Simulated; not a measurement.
# Mg3SnO4: what the fields show

Input file:

```
crystal:
  lattice:
    - [3.4642503841, 0.0, 0.0]
    - [-1.7269664683, 3.0061531305, 0.0]
    - [-0.1487961548, -1.8364011985, 10.7379236781]
  atoms:
    - { symbol: Mg, position: [0.3015594367, 0.6105990423, 0.3136417093] }
    - { symbol: Mg, position: [0.4408600824, 0.8551122724, 0.7112651476] }
    - { symbol: Mg, position: [0.0381040756, 0.0673669513, 0.5133115527] }
    - { symbol: Sn, position: [0.8679747909, 0.7680499929, 0.0301804501] }
    - { symbol: O, position: [0.231009755, 0.4865299607, 0.11589663] }
    - { symbol: O, position: [0.3732565836, 0.7363731726, 0.5181193261] }
    - { symbol: O, position: [0.9694592084, 0.9468954714, 0.3175044905] }
    - { symbol: O, position: [0.1111094007, 0.195739803, 0.7218816935] }
basis:
  ecutwfc: 420
kpoints:
  mp_grid: { grid: [10, 10, 4] }
hamiltonian:
  xc: pbe
scf:
  occupations: { method: gaussian, width: 0.02 }
output:
  forces: true
  stress: true
  eigenvalues: true
  write_density: true
  write_potential: true
  elf: true
  volumetric_format: npy
relax:
  adjacent_minimum: "off"
  f_tol: 0.01
  max_steps: 80
  cell: { stress_tol: 0.05 }
```

Launched as:

```sh
dft run input.yaml --threads 1 --pin off --max-ram 2560MiB --backend cpu --events-out ev --progress --plain --runs-dir out
```

Below, planes, directions and counts refer to the conventional cell (a = 3.46 Å, b = 3.47 Å, c = 10.89 Å, α = 98.16°, β = 90.77°, γ = 119.88°).

The fields are those of the run's last geometry, not of the input's.

Space group P1; a generated structure, not necessarily the stable one; changed on purpose from its base cell (the structure that the rattled cell fell into).

Level of theory: DFT PBE, scalar-relativistic, plane waves, PAW.

The density is the valence pseudo-density of a PAW calculation; it isn't the true density close to the nuclei.

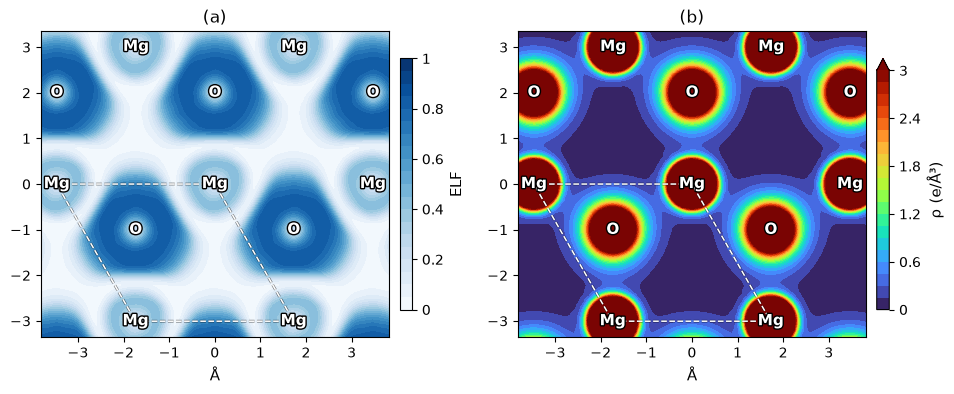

Figure 1. (a) ELF; (b) valence electron density on the (001) plane of the conventional cell.

What does the map show?

Answer.
- The section cuts through Mg and O sites.
- Mg–O (2.00 Å): the density is about 0.42 e/Å³ at the midpoint; the ELF peaks at about 0.85 in the valence shell of O, 0.7 Å from its nucleus, and is about 0.35 at the midpoint; a largely ionic contact.
- Between the atoms the lowest density in this plane is 0.03 e/Å³.

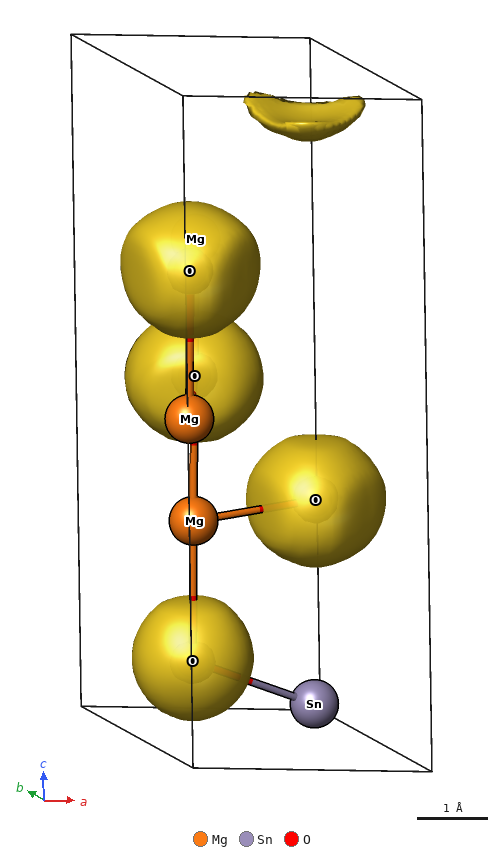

Figure 2. Isosurface of the ELF at 0.65 (yellow), seen at an oblique angle. Core shells and regions of very low density are left out. Sticks mark near contacts.

Identify the bonds, lone pairs and shells in this picture.

Answer. At this value the surface marks out one lobe on Sn, pointing away from the bonds (lone pairs) and four regions wrapped around O (the valence shell of each), counted in one cell of 8 atoms. Regions shared between cells count once. Profiles from the grid: Sn–O (2.20 Å): the ELF peaks at about 0.80 in the valence shell of O, 0.6 Å from its nucleus, and is about 0.20 at the midpoint; no localised pair shows between them.

Metal or insulator at this level of theory?

Answer. It is gapped, with a Kohn–Sham gap of 1.4 eV on the k-point mesh (the band edges may lie off the mesh, which would make the gap smaller).

Time and hardware: the PBE cell relaxation behind this (8 atoms in its input) needed 2.3 min on one thread of Intel Xeon Gold 6455B (Sapphire Rapids), with a peak memory of 0.92 GiB. The host was shared, so the time is rough. The program was a development build.
